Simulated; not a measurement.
# The false plateau in GW convergence: Bi2Te3 (Tellurobismuthite), part 2 of 2

Can the band sum of G0W0 be converged at a fixed screening cutoff? A test on Bi2Te3 (Tellurobismuthite).

G0W0 on PBE, plane waves, PAW; PAW set soft_1. Known limits of the many-body steps: not at the basis limit; model gap, bands may invert with spin-orbit coupling; mesh may overstate the screening; no spin-orbit coupling.

So far. Step 8 (1254 empty bands, screening to 220 eV): The G0W0 gap on the mesh is 0.519 eV.

### Step 9. 384 empty bands, screening to 300 eV

input.yaml

```yaml
crystal:
  lattice:
    - [2.193, 1.2661291403, 10.1656666667]
    - [-2.193, 1.2661291403, 10.1656666667]
    - [0.0, -2.5322582807, 10.1656666667]
  atoms:
    - { symbol: Bi, position: [0.4, 0.4, 0.4] }
    - { symbol: Bi, position: [0.6, 0.6, 0.6] }
    - { symbol: Te, position: [0.0, 0.0, 0.0] }
    - { symbol: Te, position: [0.2095, 0.2095, 0.2095] }
    - { symbol: Te, position: [0.7905, 0.7905, 0.7905] }
kpoints:
  mp_grid: { grid: [4, 4, 4] }
hamiltonian:
  xc: pbe
  pseudopotentials: { kind: paw, paw: { folder: soft_1 } }
scf:
  occupations: { method: fixed }
gw:
  n_empty_bands: 384
  ecut_chi: 300
  qp_bands: [v2, c2]
  qp_kpoints: band_edges
  screening: { model: contour_deformation }
```

The run is started by

```console
dft run input.yaml --threads 2 --pin off --max-ram 92160MiB --backend cuda --events-out ev --progress --plain --runs-dir out --devices 1 --max-vram 13GiB
```

Numbers of over 12 decimals in the logs are rounded to 6 here.

The log of the run:

```text
GPUs: using 1 of 1 available (devices: 1).
[...]
GPU FFT provider: cuFFT
GPU libraries: cuBLAS 13.8.2, cuFFT 12.4.0, cuSOLVER 12.3.4
Crystal: 5 atoms, lattice volume = 169.357 Å³
Basis set: ecut = 420 eV, 3345 PW (Γ)
Bands: 47, of which v1, the nominal top of the filled ones, is band 39 counted from 1 (38 counted from 0)
Symmetry: 12 space group operations
[...]
k-points: 13 of 64
[...]
5    38      7.5400   -14.3979     1.2433   -12.8404  0.7321     7.2180     7.2258  root
[...]
12    38      8.1646   -15.2925     1.3299   -13.6259  0.7279     7.8186     7.8279  root
    12    39      8.8790   -14.5539     0.3059   -14.0207  0.7483     8.6517     8.6518  root
    12    40     10.1642   -10.2117    -3.0847   -13.2288  0.7495    10.0965    10.0964  root
    12    41     10.4551   -10.2371    -3.1467   -13.3324  0.7441    10.4035    10.4036  root
[key lines of the parts left out:]
SCF converged after 8 iterations
Free energy (F): -45739.768295 eV
Fermi energy:    9.316916 eV
```

The job ended after 88 s (1 × NVIDIA H100 80GB HBM3 (shared by 6 runs) with 2 threads of AMD EPYC 7R13 (Zen 3), shared host; peak memory 9.3 GiB; 2.3 min of CPU time).

The G0W0 gap on the mesh is 0.497 eV.

### Step 10. 1998 empty bands, screening to 300 eV

Changes to input.yaml since step 9:

```diff
@@ -19,3 +19,3 @@
 gw:
-  n_empty_bands: 384
+  n_empty_bands: 1998
   ecut_chi: 300
```

The log of the run:

```text
GPUs: using 1 of 1 available (devices: 1).
[...]
GPU FFT provider: cuFFT
GPU libraries: cuBLAS 13.8.2, cuFFT 12.4.0, cuSOLVER 12.3.4
Crystal: 5 atoms, lattice volume = 169.357 Å³
Basis set: ecut = 420 eV, 3345 PW (Γ)
Bands: 47, of which v1, the nominal top of the filled ones, is band 39 counted from 1 (38 counted from 0)
Symmetry: 12 space group operations
[...]
k-points: 13 of 64
[...]
2    41     10.3783    -9.9731    -3.1814   -12.9154  0.7569    10.1401    10.1393  root
[...]
12    38      8.1646   -15.2925     1.1350   -13.6259  0.7275     7.6223     7.6329  root
    12    39      8.8790   -14.5539     0.0759   -14.0207  0.7477     8.4128     8.4217  root
    12    40     10.1642   -10.2117    -3.3035   -13.2288  0.7490     9.8793     9.8778  root
    12    41     10.4551   -10.2371    -3.3431   -13.3324  0.7437    10.2084    10.2072  root
[key lines of the parts left out:]
SCF converged after 8 iterations
Free energy (F): -45739.768295 eV
Fermi energy:    9.316916 eV
```

The job ended after 7 min (1 × NVIDIA H100 80GB HBM3 (shared by 6 runs) with 2 threads; peak memory 11 GiB).

The G0W0 gap on the mesh is 0.522 eV.

### Step 11. The grid

Start PBE, 4×4×4 mesh. Times are wall times on 1 × NVIDIA H100 80GB HBM3 (shared by 6 runs) with 2 threads of AMD EPYC 7R13 (Zen 3), shared host, good to a factor of about two.

| cutoff (eV) | plane waves at q = 0 | bands summed | gap (eV) | Σc valence (eV) | Σc conduction (eV) | time |
| --- | --- | --- | --- | --- | --- | --- |
| 50 | 143 | 174 | 0.405 | 0.48 | -2.49 | 34 s |
| 50 | 143 | 745 | 0.408 | 0.22 | -2.74 | 44 s |
| 100 | 389 | 423 | 0.477 | 0.07 | -2.83 | 56 s |
| 100 | 389 | 2037 | 0.482 | -0.06 | -2.95 | 8.2 min |
| 150 | 729 | 174 | 0.466 | 0.39 | -2.51 | 39 s |
| 150 | 729 | 745 | 0.501 | -0.08 | -2.96 | 1.7 min |
| 220 | 1255 | 1293 | 0.519 | -0.18 | -3.03 | 3.6 min |
| 300 | 1991 | 423 | 0.497 | 0.03 | -2.85 | 88 s |
| 300 | 1991 | 2037 | 0.522 | -0.22 | -3.07 | 7 min |

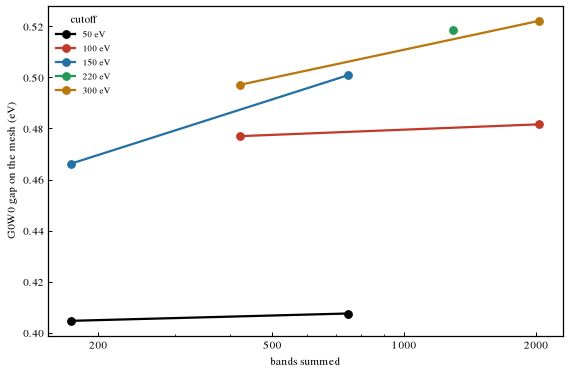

The gap against bands, one line for each screening cutoff.

### Step 12. Results

| Quantity | Value |
| --- | --- |
| 174 bands, 50 eV | 0.405 eV |
| 745 bands, 50 eV | 0.408 eV |
| 423 bands, 100 eV | 0.477 eV |
| 2037 bands, 100 eV | 0.482 eV |
| 174 bands, 150 eV | 0.466 eV |
| 745 bands, 150 eV | 0.501 eV |
| 1293 bands, 220 eV | 0.519 eV |
| 423 bands, 300 eV | 0.497 eV |
| 2037 bands, 300 eV | 0.522 eV |
| estimated limit along the diagonal | 0.53 eV |
| mesh and start | 4×4×4, PBE |

What this shows: At 50 eV, going from 174 to 745 bands moves the gap by +0.003 eV. At 100 eV, going from 423 to 2037 bands moves the gap by +0.005 eV. At 150 eV, going from 174 to 745 bands moves the gap by +0.03 eV. At 300 eV, going from 423 to 2037 bands moves the gap by +0.03 eV. At 174 bands, raising the cutoff from 50 to 150 eV moves it by +0.06 eV. At 745 bands, raising the cutoff from 50 to 150 eV moves it by +0.09 eV. At 423 bands, raising the cutoff from 100 to 300 eV moves it by +0.02 eV. At 2037 bands, raising the cutoff from 100 to 300 eV moves it by +0.04 eV. Along the diagonal, where both rise together, the two highest rungs point to 0.53 eV. Gaps are over the mesh's points; an edge off the mesh would be missed. A low cutoff hides what high bands add, so a band series at one cutoff can look settled before the gap is. Where an edge is built on 6p states of lead, bismuth or thallium, scalar-relativistic gaps usually stand too wide, by a few tenths to over one eV. With atoms this heavy and so narrow a gap, spin-orbit coupling can invert the bands. These scalar-relativistic gaps are then model values, not to be set against experiment, and a spin-orbit change taken from DFT can't simply be added. The RPA ε∞ on this mesh reaches over 25; with a narrow direct gap a coarse mesh can overstate it, and the correction is then too small.

[Paths, hosts, dates, memory and timing lines, banners, echoed tables and standing remarks are left out of the program output.]

[Logs are printed without paths, hosts, clocks, repeated set-up lines and the standing remarks that a program may print on its own settings, such as how far it seeks lower states.]

[Runs of the session that timed out or met a known fault of the program may be left out.]

[Cells called generated may have been cut or substituted from an entry of the Crystallography Open Database or the Materials Project.]

[Hosts, paths, dates, database ids (printed as entryN), source tags and the programs' standing remarks are cut or masked in the printed files.]
